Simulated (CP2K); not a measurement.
# r2SCAN/cc-pVTZ run of AsH3 (arsine)

What is the vertical ionisation energy of AsH3 (arsine) at r2SCAN/cc-pVTZ? 

The calculation is run with CP2K 2026.2.

2 further runs of the same task are left out: 2 that didn't finish.

**What was measured.**

NIST CCCBDB quotes, for the gas: dipole moment 0.2 D.

The results are compared with them further down.

## Step 1: The system as given

The species is AsH3 (4 atoms), meant as a singlet with charge 0. As SMILES, `[AsH3]`. The coordinates come from a PBE0-D4/def2-TZVP relaxation.

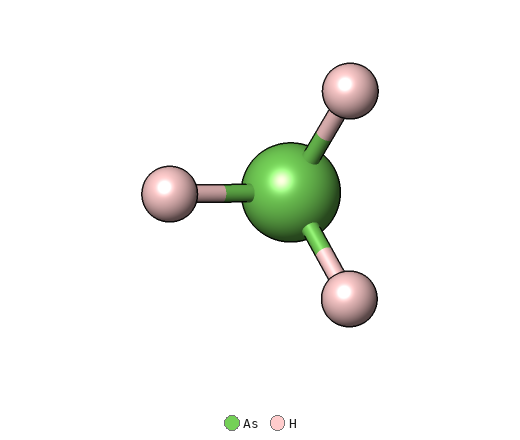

Viewed from a chosen angle; arsenic green, hydrogen pink.

## Step 2: The energy at r2SCAN/cc-pVTZ

Input file molecule.inp:

```
&GLOBAL
  PROJECT_NAME molecule
  RUN_TYPE ENERGY
  PRINT_LEVEL MEDIUM
&END GLOBAL

&FORCE_EVAL
  METHOD QS
  &DFT
    BASIS_SET_FILE_NAME ./cc_pvtz.basis
    POTENTIAL_FILE_NAME POTENTIAL
    CHARGE 0
    MULTIPLICITY 1
    # Quickstep
    &QS
      METHOD GAPW
      EPS_DEFAULT 1.0E-10
    &END QS
    &MGRID
      CUTOFF 280
      REL_CUTOFF 50
      NGRIDS 4
    &END MGRID
    &POISSON
      PERIODIC NONE
      POISSON_SOLVER MULTIPOLE
    &END POISSON
    &SCF
      SCF_GUESS ATOMIC
      EPS_SCF 1.0E-06
      MAX_SCF 30
      &OT ON
        MINIMIZER DIIS
        PRECONDITIONER FULL_ALL
      &END OT
      &OUTER_SCF
        EPS_SCF 1.0E-06
        MAX_SCF 8
      &END OUTER_SCF
    &END SCF
    &XC
      &XC_FUNCTIONAL
        &MGGA_X_R2SCAN
        &END MGGA_X_R2SCAN
        &MGGA_C_R2SCAN
        &END MGGA_C_R2SCAN
      &END XC_FUNCTIONAL
    &END XC
    &PRINT
      &MOMENTS
        PERIODIC F
        REFERENCE COM
        MAX_MOMENT 1
      &END MOMENTS
      &MO_CUBES
        NLUMO 5
        NHOMO -1
        WRITE_CUBE F
      &END MO_CUBES
      &LOWDIN ON
      &END LOWDIN
      &HIRSHFELD OFF
      &END HIRSHFELD
    &END PRINT
  &END DFT
  &SUBSYS
    # vacuum box
    &CELL
      ABC [angstrom] 9 8.3 8.8
      PERIODIC NONE
    &END CELL
    &COORD
      As    -0.215800     0.487600    -0.346000
      H      0.349900     0.630300     1.059400
      H     -1.068000    -0.705500     0.061100
      H      0.933900    -0.412500    -0.774500
    &END COORD
    &TOPOLOGY
      &CENTER_COORDINATES
      &END CENTER_COORDINATES
    &END TOPOLOGY
    &KIND As
      BASIS_SET cc-pVTZ
      POTENTIAL ALL
      LEBEDEV_GRID 194
      RADIAL_GRID 100
    &END KIND
    &KIND H
      BASIS_SET cc-pVTZ
      POTENTIAL ALL
      LEBEDEV_GRID 194
      RADIAL_GRID 100
    &END KIND
  &END SUBSYS
&END FORCE_EVAL
```

Launch:

```
OMP_NUM_THREADS=1 cp2k.psmp -i molecule.inp -o molecule.out
```

Standard output:

```text
CP2K| version string:                                       CP2K version 2026.2
[...]
 GLOBAL| Method name                                                        CP2K
[...]
 GLOBAL| Run type                                                         ENERGY
[...]
 DFT| Spin restricted Kohn-Sham (RKS) calculation                            RKS
 DFT| Multiplicity                                                             1
[...]
 DFT| Charge                                                                   0
[...]
 FUNCTIONAL| MGGA_X_R2SCAN:
[...]
 FUNCTIONAL| MGGA_C_R2SCAN:
[...]
 QS| Method:                                                                GAPW
[...]
 QS| Density cutoff [a.u.]:                                                140.0
[...]
 QS| Relative density cutoff [a.u.]:                                        25.0
[...]
                             - Atoms:                                          4
[...]
                             - Spherical basis functions:                     85
[...]
 Number of electrons:                                                         36
[...]
     1 OT DIIS     0.15E+00    1.2     0.91309606     -2097.7980362264 -2.10E+03
[...]
    11 OT DIIS     0.15E+00    1.2     0.00000064     -2237.6915240836 -6.68E-11
  *** SCF run converged in    11 steps ***
[...]
  Overlap energy of the core charge distribution:               0.00000844085971
  Self energy of the core charge distribution:               -595.00301464921063
  Core Hamiltonian energy:                                  -1811.61737025964476
  Hartree energy:                                             122.80923158383953
  Exchange-correlation energy:                                -16.40335722327988
[...]
                     Mulliken Population Analysis
 #  Atom  Element  Kind  Atomic population                           Net charge
       1     As       1         32.946086                              0.053914
       2     H        2          1.017196                             -0.017196
       3     H        2          1.017891                             -0.017891
       4     H        2          1.018826                             -0.018826
 # Total charge                             36.000000                 -0.000000
[...]
  Dipole moment [Debye]
    X=  0.1437792E+00 Y= -0.3388437E+00 Z=  0.2349665E+00  Total=      0.4366884
[...]
 WARNING : did not converge in ot_eigensolver
 number of iterations          299  exceeded maximum
 current gradient / target gradient   4.8057069620187217E-005  /    1.0000000000000001E-005
[...]
 HOMO - LUMO gap [eV] :    7.030607
 ENERGY| Total FORCE_EVAL ( QS ) energy [hartree]          -2237.691524083611966
[...]
```

Run time: 53 s. Hardware: 1 thread of Arm Neoverse V2, shared host; peak memory 0.51 GiB.

## Step 3: The doublet cation, same level

Input file molecule.xyz:

```xyz
4

As    -0.215800     0.487600    -0.346000
H      0.349900     0.630300     1.059400
H     -1.068000    -0.705500     0.061100
H      0.933900    -0.412500    -0.774500
```

Input file run.inp:

```
&GLOBAL
  PROJECT_NAME run
  RUN_TYPE ENERGY
  PRINT_LEVEL MEDIUM
&END GLOBAL

&FORCE_EVAL
  METHOD QUICKSTEP
  &DFT
    BASIS_SET_FILE_NAME ./cc_pvtz.basis
    POTENTIAL_FILE_NAME POTENTIAL
    CHARGE 1
    MULTIPLICITY 2
    LSD T
    ! Quickstep
    &QS
      METHOD GAPW
      EPS_DEFAULT 1.0E-10
    &END QS
    &MGRID
      CUTOFF 280
      REL_CUTOFF 50
      NGRIDS 4
    &END MGRID
    &POISSON
      PERIODIC NONE
      POISSON_SOLVER MULTIPOLE
    &END POISSON
    &SCF
      SCF_GUESS ATOMIC
      EPS_SCF 1.0E-07
      MAX_SCF 80
      ADDED_MOS 3
      &DIAGONALIZATION
        ALGORITHM STANDARD
      &END DIAGONALIZATION
      &MIXING
        METHOD PULAY_MIXING
        ALPHA 0.4
        NBUFFER 4
      &END MIXING
    &END SCF
    ! exchange and correlation
    &XC
      &XC_FUNCTIONAL
        &MGGA_X_R2SCAN
        &END MGGA_X_R2SCAN
        &MGGA_C_R2SCAN
        &END MGGA_C_R2SCAN
      &END XC_FUNCTIONAL
    &END XC
    &PRINT
      &MOMENTS
        PERIODIC F
        REFERENCE COM
        MAX_MOMENT 1
      &END MOMENTS
      &MO ON
        ENERGIES T
        OCCUPATION_NUMBERS T
        NDIGITS 6
        &EACH
          QS_SCF 0
        &END EACH
        ADD_LAST NUMERIC
      &END MO
      &LOWDIN ON
      &END LOWDIN
      &HIRSHFELD OFF
      &END HIRSHFELD
    &END PRINT
  &END DFT
  ! atoms, cell and kinds
  &SUBSYS
    ! box in angstrom
    &CELL
      ABC [angstrom] 9 8.3 8.8
      PERIODIC NONE
    &END CELL
    &TOPOLOGY
      COORD_FILE_NAME molecule.xyz
      COORD_FILE_FORMAT XYZ
      &CENTER_COORDINATES
      &END CENTER_COORDINATES
    &END TOPOLOGY
    &KIND As
      BASIS_SET cc-pVTZ
      POTENTIAL ALL
      LEBEDEV_GRID 194
      RADIAL_GRID 100
    &END KIND
    &KIND H
      BASIS_SET cc-pVTZ
      POTENTIAL ALL
      LEBEDEV_GRID 194
      RADIAL_GRID 100
    &END KIND
  &END SUBSYS
&END FORCE_EVAL
```

Launch:

```
OMP_NUM_THREADS=1 cp2k.psmp -i run.inp > run.out 2>&1
```

Standard output:

```text
CP2K| version string:                                       CP2K version 2026.2
[...]
 GLOBAL| Method name                                                        CP2K
[...]
 GLOBAL| Run type                                                         ENERGY
[...]
 DFT| Spin unrestricted (spin-polarized) Kohn-Sham calculation               UKS
 DFT| Multiplicity                                                             2
[...]
 DFT| Charge                                                                   1
[...]
 FUNCTIONAL| MGGA_X_R2SCAN:
[...]
 FUNCTIONAL| MGGA_C_R2SCAN:
[...]
 QS| Method:                                                                GAPW
[...]
 QS| Density cutoff [a.u.]:                                                140.0
[...]
 QS| Relative density cutoff [a.u.]:                                        25.0
[...]
                             - Atoms:                                          4
[...]
                             - Spherical basis functions:                     85
[...]
 Number of electrons:                                                         18
[...]
     1 NoMix/Diag. 0.40E+00    2.3     0.53087729     -2200.5956679086 -2.20E+03
[...]
    39 Pulay/Diag. 0.40E+00    2.6     0.00000003     -2237.3091684886  2.14E-07
  *** SCF run converged in    39 steps ***
[...]
  Overlap energy of the core charge distribution:               0.00000844085971
  Self energy of the core charge distribution:               -595.00301464921063
  Core Hamiltonian energy:                                  -1811.86209401599172
  Hartree energy:                                             123.13797417746072
  Exchange-correlation energy:                                -16.11026289637753
[...]
  Ideal and single determinant S**2 :                    0.750000       0.753400
[...]
                     Mulliken Population Analysis
 #  Atom  Element  Kind  Atomic population (alpha,beta) Net charge  Spin moment
       1     As       1        16.606066    15.789352     0.604582     0.816713
       2     H        2         0.464066     0.401834     0.134100     0.062232
       3     H        2         0.465016     0.404258     0.130726     0.060759
       4     H        2         0.464852     0.404556     0.130592     0.060296
 # Total charge and spin       18.000000    17.000000     1.000000     1.000000
[...]
  Dipole moment [Debye]
    X=  0.2316150E+00 Y= -0.5336564E+00 Z=  0.3779825E+00  Total=      0.6937618
 ENERGY| Total FORCE_EVAL ( QS ) energy [hartree]          -2237.309168488558043
[...]
```

Run time: 1.7 min. Hardware: 1 thread of Arm Neoverse V2, shared host; peak memory 0.85 GiB.

## Step 4: Summary of results

Level: r2SCAN/cc-pVTZ.

```
                                          quantity           value
                        singlet AsH3: total energy  -2237.69152 Eh
                       singlet AsH3: dipole moment          0.44 D
                         singlet AsH3: HOMO energy        -6.96 eV
                         singlet AsH3: LUMO energy         0.07 eV
                       singlet AsH3: HOMO–LUMO gap         7.03 eV
                      doublet cation: total energy  -2237.30917 Eh
doublet cation: HOMO energy (highest over α and β)       -16.17 eV
 doublet cation: LUMO energy (lowest over α and β)       -13.64 eV
                              doublet cation: ⟨S²⟩           0.753
vertical ionisation energy (to the doublet cation)       10.404 eV
```

What this shows: The vertical ionisation energy comes to 10.40 eV (240 kcal/mol). −ε(HOMO) before ionisation, 6.96 eV, is 3.44 eV below this ionisation energy. At r2SCAN/cc-pVTZ: Experiment gives 0.20 D for the dipole moment (NIST CCCBDB), so the computed value is 0.24 D (118 %) too high.
